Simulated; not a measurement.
# Charge state 0 of Ti_i (6-fold void) in TiO2 (Pbcn)

One charge state (0) of a self-interstitial in TiO2 (Pbcn), run in a cell of 96 host atoms with 1 Ti put in.

Program: an electronic-structure code. Level of theory: plane-wave PAW DFT, r2SCAN and PBEsol; relaxation and single points of a defect supercell. Results are calculated unless marked as measured.

## (1) Set-up

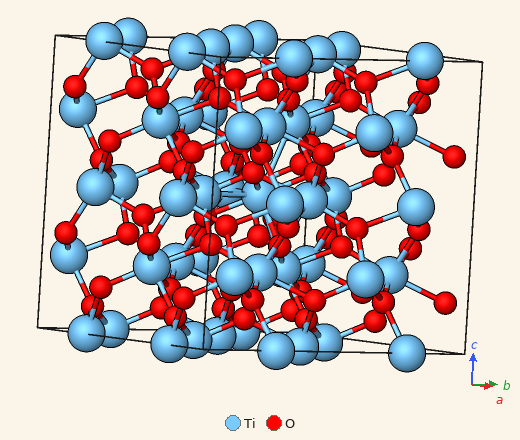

The starting structure, seen slightly off an axis (titanium blue, oxygen red). Some periodic images of atoms are drawn too.

The cell holds 97 atoms: 33 Ti and 64 O. Its edges and angles: a = 9.092 Å, b = 11.028 Å, c = 9.789 Å, α = 90.0°, β = 90.0°, γ = 90.0°. It derives from TiO2 (space group Pbcn). Nearest the centre at fractional (0.000, 0.309, 0.375): Ti97 at 0.00 Å, O57 at 1.97 Å, O12 at 1.97 Å, O55 at 1.97 Å, O6 at 1.97 Å, O65 at 2.04 Å, O8 at 2.04 Å, Ti1 at 2.30 Å.

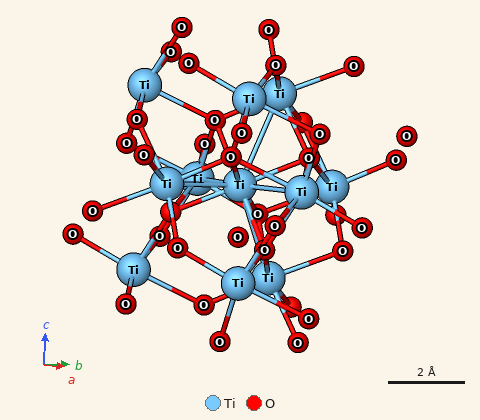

The atoms within 5 Å of the centre. Bonds to atoms that aren't drawn are left out.

Known beforehand: the electronic dielectric constant, (8.12, 6.56, 7.66), and the static one, (96.87, 32.60, 88.34), computed on the host (DFPT, PBEsol, on the r2SCAN cell), and a cell off the functional's own equilibrium shifts the ionic part.

The cell's shortest repeat is 9.1 Å.

The run is spin-polarised, with the moment locked to 2 μB.

## (2) Geometry, r2SCAN

Random displacements of about 0.05 Å break the site symmetry at the start, so that the relaxation can reach a distorted minimum if there is one. Forces are taken at one point at (¼, ¼, ¼). The moment is locked at 2 μB to get this spin state; other moments, where tried, are runs of their own.

q0_M2.relax/input.yaml reads:

```yaml
crystal:
  lattice:
    - [4.54609151, 0.0, 0.0]
    - [0.0, 5.51384227, 0.0]
    - [0.0, 0.0, 4.89463554]
  atoms:
    - { symbol: Ti, position: [0.5, 0.67581718, 0.75] }
    - { symbol: Ti, position: [0.0, 0.82418282, 0.25] }
    - { symbol: Ti, position: [0.5, 0.32418282, 0.25] }
    - { symbol: Ti, position: [0.0, 0.17581718, 0.75] }
    - { symbol: O, position: [0.72887119, 0.61816223, 0.08083418] }
    - { symbol: O, position: [0.22887119, 0.88183777, 0.91916582] }
    - { symbol: O, position: [0.77112881, 0.88183777, 0.58083418] }
    - { symbol: O, position: [0.27112881, 0.61816223, 0.41916582] }
    - { symbol: O, position: [0.72887119, 0.38183777, 0.58083418] }
    - { symbol: O, position: [0.22887119, 0.11816223, 0.41916582] }
    - { symbol: O, position: [0.77112881, 0.11816223, 0.08083418] }
    - { symbol: O, position: [0.27112881, 0.38183777, 0.91916582] }
  supercell: [2, 2, 2]
  defects: [{ interstitial: { symbol: Ti, position: [0.0, 0.308589, 0.375] } }]
basis:
  ecutwfc: 500
  xc_grid: 2
hamiltonian:
  xc: r2scan
  pseudopotentials: { kind: paw, paw: { folder: soft_1 } }
kpoints:
  mp_grid: { grid: [1, 1, 1], shift: [0.25, 0.25, 0.25] }
magnetization:
  spin_polarized: true
  initial_magnetization: 2
  spin_locking: { lock_magnetization: hard }
scf:
  occupations: { method: fixed }
  max_iter: 100
output:
  forces: true
  charged_corrections: { epsilon: [8.12, 6.56, 7.66], static_epsilon: [96.87, 32.6, 88.34] }
relax:
  f_tol: 0.02
  max_steps: 80
  random_displacement: { amplitude: 0.05, seed: 7650 }
checkpoint:
  write: "../q0_M2.relax.run"
  compress: false
  write_wavefunctions: true
  write_every: 100000
```

Command:

```sh
$ dft run input.yaml --threads 32 --pin off --max-ram 56524MiB --backend cuda --events-out ev --progress --plain --runs-dir out --max-vram 78GiB
```

The program printed:

```text
[... repeated set-up lines and file paths are left out, and long positions are rounded to six places ...]
Warning: This run holds its total moment fixed (magnetization.spin_locking.lock_magnetization: hard) and mixes its density by anderson or broyden (scf.mixing.algorithm, typed or taken by auto). Slabs  [...]
Engine: dft, aarch64-unknown-linux-gnu
[...]
Pseudopotential: Ti, paw, valence charge 12, recommended cutoff 500 eV (meta_gga), soft_1/Ti.paw
Pseudopotential: O, paw, valence charge 6, recommended cutoff 500 eV (meta_gga), soft_1/O.paw
Functional definition: r2SCAN
[...]
Crystal: 97 atoms, lattice volume = 981.528 Å³
Basis set: ecut = 500 eV, 24899 PW (Γ), exchange–correlation on 144×162×144 points (8 copies of the dense FFT grid, shifted against one another)
[...]
SCF iter   2: F=—  HF=-119180.621944 eV  |F-HF|=—  |Δ(HF+E_count)|=    1.19e1  Δρ=2.99e-2 (↑2.89e-2 ↓2.99e-2)  dr2=3.08e1  dr2_τ=9.94e-1  dr2_m=8.55e-1  M=2.000 μB ∫|m|=2.612 μB  β_m=1.20  ethr=3.10e- [...]
[...]
SCF iter  14: F=-119182.879980 eV  HF=-119182.879979 eV  |F-HF|=1.69e-6  |Δ(HF+E_count)|=   6.22e-6  Δρ=1.65e-5 (↑1.65e-5 ↓1.58e-5)  dr2=5.94e-6  dr2_τ=1.44e-7  dr2_m=1.05e-7  M=2.000 μB ∫|m|=2.305 μB [...]
SCF 1 converged in 14 iterations: F = -119182.879980 eV  dr2 = 5.94e-6
[...]
relax step   1: F+E_penalty+E_count = -119182.87998022 eV  Δ(F+E_penalty+E_count) = +0.000e0 eV  max|allowed force component| = 6.163e0 eV/Å  Δτ_max = 0.0000 Å  (14 SCF iters, dr2 threshold 1.00e-5 eV [...]
[... the SCF cycles and remarks between the steps are left out from here to the last step ...]
relax step   9: F+E_penalty+E_count = -119187.16902604 eV  Δ(F+E_penalty+E_count) = -7.286e-4 eV  max|allowed force component| = 4.181e-2 eV/Å  Δτ_max = 0.0068 Å  (11 SCF iters, accepted)
[...]
relax step  10: F+E_penalty+E_count = -119187.16978681 eV  Δ(F+E_penalty+E_count) = -7.608e-4 eV  max|allowed force component| = 1.062e-2 eV/Å  Δτ_max = 0.0037 Å  (11 SCF iters, accepted)
[...]
SCF converged after 2 iterations
[...]
```

Wall time 20 s (1 × NVIDIA GB200 with 32 threads of Arm Neoverse V2, shared host); peak memory 2.9 GiB.

Step by step:

| step | energy less that of the first step (eV) | largest force component (eV/Å) |
| --- | --- | --- |
| 1 | 0.0000 | 6.1627 |
| 2 | -3.2489 | 2.6185 |
| 3 | -4.1575 | 0.4886 |
| 4 | -4.1961 | 0.4379 |
| 5 | -4.2760 | 0.1496 |
| 6 | -4.2329 | 0.5733 |
| 7 | -4.2780 | 0.1967 |
| 8 | -4.2883 | 0.0362 |
| 9 | -4.2890 | 0.0418 |
| 10 | -4.2898 | 0.0106 |

Relaxation step 6 was tried and not accepted.

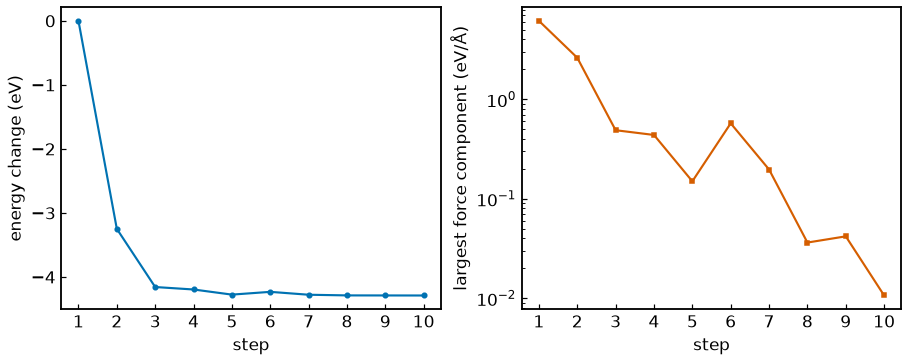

Energy and largest force along the relaxation.

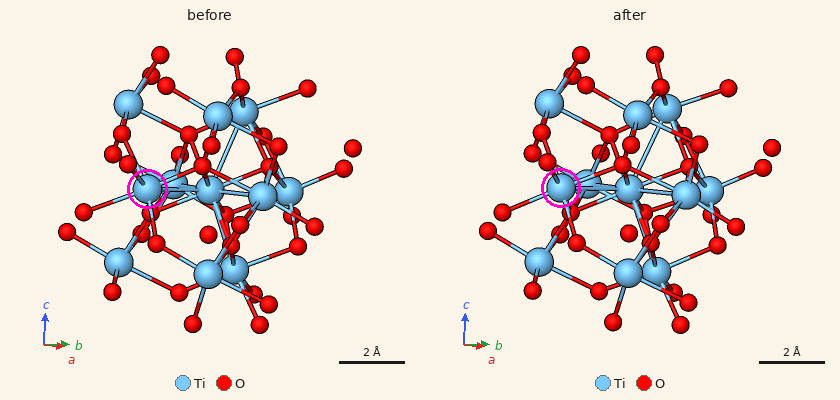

Before and after: the atoms that start within 5 Å of the centre. Ti4, which moves most, is ringed if it is among them. Bonds to atoms that aren't drawn are left out.

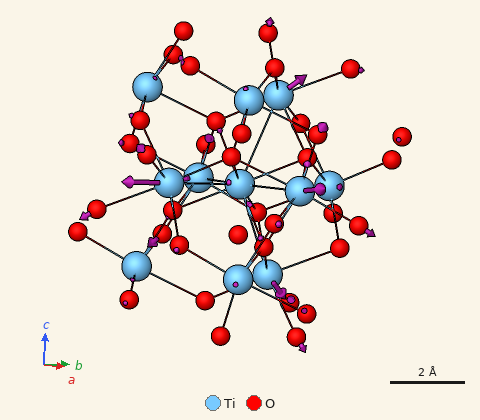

Displacements in the relaxation from the typed sites near the centre, exaggerated, the mean shift taken out; the longest in the cell stands for 0.27 Å. Bonds to atoms that aren't drawn are left out.

The atoms that moved most (Å, from the sites as typed, ahead of the random displacement, the mean shift of all atoms taken out):

| atom | dx | dy | dz | length |
| --- | --- | --- | --- | --- |
| Ti4 | -0.002 | -0.266 | 0.001 | 0.266 |
| Ti49 | -0.249 | -0.059 | -0.034 | 0.258 |
| Ti1 | 0.247 | -0.053 | 0.029 | 0.255 |
| Ti2 | -0.027 | 0.116 | -0.097 | 0.154 |
| Ti14 | 0.028 | 0.107 | 0.081 | 0.137 |
| Ti50 | -0.037 | 0.049 | -0.066 | 0.091 |
| O56 | -0.069 | -0.015 | -0.057 | 0.091 |
| O17 | 0.071 | -0.017 | 0.051 | 0.089 |

The largest force component ends at 0.0106 eV/Å, within the tolerance of 0.02 eV/Å. The energy fell by 4.29 eV, counted from the randomly displaced start.

Neighbours of Ti97 at the end:

| atom | distance (Å) |
| --- | --- |
| O12 | 1.966 |
| O57 | 1.970 |
| O55 | 1.980 |
| O6 | 1.985 |
| O8 | 1.999 |
| O65 | 1.999 |
| Ti1 | 2.538 |
| Ti49 | 2.539 |

## (3) Levels and charges at this geometry

Defect states can disperse in a cell of this size, so the energy is taken again at a 2×2×2 shifted mesh, on the relaxed structure. This run also reports how far each state near the gap is spread, and the spin density at the nuclei.

The sampling is now a 2×2×2 shifted mesh.

q0_M2.point/input.yaml reads:

```yaml
crystal:
  checkpoint: "../q0_M2.relax.run"
  host: checkpoint
basis:
  ecutwfc: 500
  xc_grid: 2
hamiltonian:
  xc: r2scan
  pseudopotentials: { kind: paw, paw: { folder: soft_1 } }
kpoints:
  mp_grid: { grid: [2, 2, 2], shift: [0.5, 0.5, 0.5] }
magnetization:
  spin_polarized: true
  initial_magnetization: 2
  spin_locking: { lock_magnetization: hard }
scf:
  occupations: { method: fermi_dirac, width: 0.01 }
  max_iter: 100
output:
  forces: true
  eigenvalues: true
  charged_corrections:
    epsilon: [8.12, 6.56, 7.66]
    static_epsilon: [96.87, 32.6, 88.34]
    defect_position: [0.0, 0.308589, 0.375]
  eigenstates: { localisation: true }
  populations: true
  efg: {}
  band_densities: [{ bands: [v1, v1] }, { bands: [c1, c1] }]
  write_density: true
  write_potential: true
  volumetric_format: npy
checkpoint:
  read: "../q0_M2.relax.run"
  write: "../q0_M2.point.run"
  compress: false
  write_wavefunctions: false
  write_every: 100000
```

The program printed:

```text
[...]
crystal.checkpoint: the structure is that of <dir>, a `relax` run, at its step 10: its result, under r2scan at a charge of 0 e; 97 atoms read, 0 with a starting moment; crystal.structure_sha256 for th [...]
[...]
Crystal: 97 atoms, lattice volume = 981.528 Å³
Basis set: ecut = 500 eV, 24899 PW (Γ), exchange–correlation on 144×162×144 points (8 copies of the dense FFT grid, shifted against one another)
Bands: 488, of which v1, the nominal top of the filled ones, is band 390 counted from 1 (389 counted from 0)
[...]
k-points: 4 of 8 (time reversal used)
[...]
SCF iter   1: F=—  HF=-119187.170143 eV  |F-HF|=—  |Δ(HF+E_count)|=         —  Δρ=7.90e-4 (↑7.90e-4 ↓1.49e-4)  dr2=1.07e-2  dr2_τ=1.43e-4  dr2_m=1.38e-3  M=2.000 μB ∫|m|=2.571 μB  β_m=1.20  ethr=1.42e [...]
[...]
SCF 1 converged in 11 iterations: F = -119187.178114 eV  dr2 = 4.55e-8
[...]
SCF converged after 11 iterations
[...]
--- Löwdin populations: 97 sites ---
[...]
spilling = 0.003226 (of n_electrons = 780.000000)
--- Band densities, each state counted as filled ---
[...]
```

It took 14 s on 1 × NVIDIA GB200 with 32 threads; peak memory 3.5 GiB; 3.1 min of CPU time.

Under r2SCAN at a 2×2×2 shifted mesh the largest force component on this structure is 0.07 eV/Å.

States next to the filling edge at the first k-point, on the run's own zero (eigenstates.tsv). The participation number counts the atoms that a state is spread over, of 97; bands count from 0.

| spin | band | energy (eV) | occupation | participation | largest share on | share |
| --- | --- | --- | --- | --- | --- | --- |
| down | 383 | 8.592 | 1.00 | 48.4 | O24 | 0.05 |
| down | 384 | 8.609 | 1.00 | 46.0 | O53 | 0.05 |
| down | 385 | 8.635 | 1.00 | 48.8 | O31 | 0.04 |
| down | 386 | 8.643 | 1.00 | 39.9 | O43 | 0.05 |
| down | 387 | 8.720 | 1.00 | 55.9 | O82 | 0.03 |
| down | 388 | 11.514 | 1.00 | 10.5 | Ti97 | 0.23 |
| down | 389 | 12.078 | 0.00 | 29.6 | Ti85 | 0.07 |
| down | 390 | 12.099 | 0.00 | 27.4 | Ti26 | 0.08 |
| down | 391 | 12.139 | 0.00 | 36.4 | Ti50 | 0.07 |
| down | 392 | 12.147 | 0.00 | 39.6 | Ti27 | 0.06 |
| down | 393 | 12.184 | 0.00 | 31.8 | Ti3 | 0.07 |
| up | 385 | 8.636 | 1.00 | 49.5 | O31 | 0.04 |
| up | 386 | 8.645 | 1.00 | 40.6 | O43 | 0.05 |
| up | 387 | 8.723 | 1.00 | 56.0 | O82 | 0.03 |
| up | 388 | 11.309 | 1.00 | 9.8 | Ti97 | 0.21 |
| up | 389 | 11.663 | 1.00 | 11.7 | Ti97 | 0.17 |
| up | 390 | 11.946 | 0.99 | 16.1 | Ti2 | 0.14 |
| up | 391 | 12.046 | 0.01 | 30.5 | Ti38 | 0.07 |
| up | 392 | 12.064 | 0.00 | 32.7 | Ti74 | 0.07 |
| up | 393 | 12.105 | 0.00 | 37.5 | Ti52 | 0.05 |
| up | 394 | 12.132 | 0.00 | 33.2 | Ti88 | 0.08 |
| up | 395 | 12.152 | 0.00 | 38.7 | Ti3 | 0.05 |

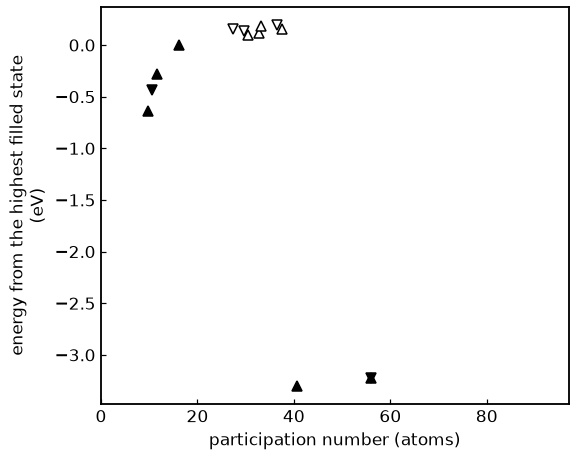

States next to the filling edge at the first k-point: energy against spread. Filled marks are occupied, open marks empty; triangles up and down are the spins.

Under r2SCAN at the first k-point of a 2×2×2 shifted mesh, the highest filled state is spin up, spread over 16 of 97 atoms, and the lowest empty one, 0.10 eV above it, is spin up, spread over 30 of 97 atoms.

The largest moments in the atoms' spheres: Ti4 0.29, Ti2 0.24, Ti14 0.22, Ti97 0.16, Ti40 0.13, Ti39 0.03 μB.

Contact couplings A = (2/3) μ0 ge μB gN μN ρs / (2S h), for each element's most abundant magnetic isotope:

| atom | isotope | distance from the centre (Å) | contact spin density (e/Å³) | A (MHz) |
| --- | --- | --- | --- | --- |
| Ti4 | 47Ti | 2.70 | -0.383 | 7.2 |
| Ti2 | 47Ti | 2.84 | -0.314 | 5.9 |
| Ti14 | 47Ti | 2.82 | -0.302 | 5.6 |
| Ti97 | 47Ti | 0.03 | -0.275 | 5.1 |
| Ti40 | 47Ti | 5.77 | -0.161 | 3.0 |
| O24 | 17O | 4.44 | 0.0250 | -1.1 |
| O69 | 17O | 4.43 | 0.0243 | -1.1 |
| O65 | 17O | 2.00 | -0.0230 | 1.0 |
| O53 | 17O | 3.51 | -0.0211 | 0.9 |
| O93 | 17O | 5.99 | -0.0203 | 0.9 |

## (4) Levels and charges at this geometry, PBEsol

PBEsol on the same structure is run to see how far the result rests on the functional, though not on the errors that semilocal functionals share; the sampling changes too, to one point at (¼, ¼, ¼), so differences hold both changes. This run also reports how far each state near the gap is spread, and the spin density at the nuclei.

The sampling is now one point at (¼, ¼, ¼).

q0_M2.pbesol/input.yaml, as its differences from q0_M2.point/input.yaml of step 3:

```diff
@@ -4,9 +4,9 @@
 basis:
-  ecutwfc: 500
+  ecutwfc: 420
   xc_grid: 2
 hamiltonian:
-  xc: r2scan
-  pseudopotentials: { kind: paw, paw: { folder: soft_1 } }
+  xc: pbesol
+  pseudopotentials: { kind: paw, paw: { folder: soft_1 }, xc_functional: pbe }
 kpoints:
-  mp_grid: { grid: [2, 2, 2], shift: [0.5, 0.5, 0.5] }
+  mp_grid: { grid: [1, 1, 1], shift: [0.25, 0.25, 0.25] }
 magnetization:
@@ -33,4 +33,3 @@
 checkpoint:
-  read: "../q0_M2.relax.run"
-  write: "../q0_M2.point.run"
+  write: "../q0_M2.pbesol.run"
   compress: false
```

The program printed:

```text
[...]
Crystal: 97 atoms, lattice volume = 981.528 Å³
Basis set: ecut = 420 eV, 19195 PW (Γ), exchange–correlation on 128×150×144 points (8 copies of the dense FFT grid, shifted against one another)
Bands: 488, of which v1, the nominal top of the filled ones, is band 390 counted from 1 (389 counted from 0)
[...]
SCF iter   2: F=—  HF=-117672.304575 eV  |F-HF|=—  |Δ(HF+E_count)|=    7.19e0  Δρ=2.57e-2 (↑2.57e-2 ↓2.14e-2)  dr2=2.34e1  dr2_m=2.99e-1  M=2.000 μB ∫|m|=2.203 μB  β_m=0.32  ethr=3.10e-3  ⟨swp⟩=2.0  H [...]
[...]
SCF iter   5: F=—  HF=-117669.859956 eV  |F-HF|=—  |Δ(HF+E_count)|=   2.35e-1  Δρ=6.49e-3 (↑6.49e-3 ↓3.14e-3)  dr2=1.34e0  dr2_m=5.94e-2  M=2.000 μB ∫|m|=2.271 μB  β_m=0.47  ethr=5.37e-4  ⟨swp⟩=3.0  H [...]
SCF iter   6: F=—  HF=-117669.818374 eV  |F-HF|=—  |Δ(HF+E_count)|=   4.16e-2  Δρ=2.98e-3 (↑2.98e-3 ↓1.81e-3)  dr2=2.94e-1  dr2_m=1.04e-2  M=2.000 μB ∫|m|=2.282 μB  β_m=0.49  ethr=1.72e-4  ⟨swp⟩=6.0   [...]
[...]
SCF 1 converged in 19 iterations: F = -117669.848060 eV  dr2 = 2.22e-8
[...]
SCF converged after 19 iterations
[...]
--- Löwdin populations: 97 sites ---
[...]
spilling = 0.003300 (of n_electrons = 780.000000)
--- Band densities, each state counted as filled ---
[...]
```

It took 7.1 s on 1 × NVIDIA GB200 with 32 threads; peak memory 2 GiB; 73 s of CPU time.

Under PBEsol at one point at (¼, ¼, ¼) the largest force component on this structure is 0.23 eV/Å, so it isn't at rest in these settings.

Under PBEsol at one point at (¼, ¼, ¼), the highest filled state is spin up, spread over 28 of 97 atoms, and the lowest empty one, 0.06 eV above it, is spin up, spread over 33 of 97 atoms.

The largest moments in the atoms' spheres: Ti4 0.23, Ti97 0.19, Ti2 0.15, Ti14 0.14, Ti40 0.11, Ti15 0.03 μB.

Contact couplings A = (2/3) μ0 ge μB gN μN ρs / (2S h), for each element's most abundant magnetic isotope:

| atom | isotope | distance from the centre (Å) | contact spin density (e/Å³) | A (MHz) |
| --- | --- | --- | --- | --- |
| Ti4 | 47Ti | 2.70 | -0.274 | 5.1 |
| Ti97 | 47Ti | 0.03 | -0.208 | 3.9 |
| Ti2 | 47Ti | 2.84 | -0.135 | 2.5 |
| Ti14 | 47Ti | 2.82 | -0.118 | 2.2 |
| Ti3 | 47Ti | 3.70 | 0.0942 | -1.8 |

From the caveats of place-levels on the r2SCAN run of this state at a 2×2×2 shifted mesh, each cut to its opening words:

- charge 0 (2 μB): its displacements don't fall off away from the defect: farther atoms stand 0.015 Å off the host's places
- charge 0 (2 μB): flagged: stability check not made

## (5) What came out

```json
{
  "charge": "0",
  "total moment": "2.00 μB, locked in the input",
  "energy gained in the first finished relaxation of this state as set up": "4.29 eV, from the start as set up",
  "largest displacement from the places given at the start (r2SCAN)": "0.27 Å",
  "neighbours of Ti97 (r2SCAN)": "O 1.97, O 1.97, O 1.98, O 1.98, O 2.00, O 2.00 Å",
  "highest filled state at the first k-point (r2SCAN, 2×2×2 shifted mesh)": "spin up, spread over 16 of 97 atoms",
  "lowest empty state at the first k-point (r2SCAN, 2×2×2 shifted mesh)": "0.10 eV above it, spin up, spread over 30 of 97 atoms",
  "largest moment in an atom's sphere (r2SCAN, 2×2×2 shifted mesh)": "0.29 μB on Ti4",
  "largest contact hyperfine coupling (r2SCAN, 2×2×2 shifted mesh)": "7.2 MHz (47Ti, Ti4)",
  "highest filled state at the first k-point (PBEsol, one point at (¼, ¼, ¼))": "spin up, spread over 28 of 97 atoms",
  "lowest empty state at the first k-point (PBEsol, one point at (¼, ¼, ¼))": "0.06 eV above it, spin up, spread over 33 of 97 atoms",
  "largest moment in an atom's sphere (PBEsol, one point at (¼, ¼, ¼))": "0.23 μB on Ti4"
}
```

**Reading.** At charge 0 the cell relaxes by 4.29 eV from its start (a figure that depends in part on that start) in its first finished relaxation; after the last one (r2SCAN) atoms stand up to 0.27 Å from the places given at the start; at the first k-point (r2SCAN, 2×2×2 shifted mesh) the highest filled state is spread over 16 of 97 atoms and the lowest empty one lies 0.10 eV above it. place-levels (r2SCAN) holds charge 0 at 2 μB (lowest) and 0 μB (0.08 eV over the lowest), and puts (+1/0) at 3.09 eV above the valence top, with a gap of 3.05 eV. The energy fell by 4.290 eV from the randomly displaced start; against the sites as typed, Ti4 ends farthest off, by 0.27 Å, once the mean shift is taken out. Under PBEsol the spin or a carrier reads as spread out; as far as it is, those hyperfine couplings shrink as the cell grows and aren't those of a centre alone. Limits (r2SCAN results): r2SCAN makes the gap too small and tends to spread out bound carriers.

[Logs are printed without paths, hosts, clocks, repeated set-up lines and the standing remarks that a program may print on its own settings, such as how far it seeks lower states.]

[Hosts, paths, dates, database ids (printed as entryN), source tags and the programs' standing remarks are cut or masked in the printed files.]

[A defect's name tells the site on which it was built; relaxed atoms can leave that site.]

[For some hosts the program warned that the k-mesh of the response run may be too coarse for force constants and the static dielectric constant; such warnings are not shown here.]
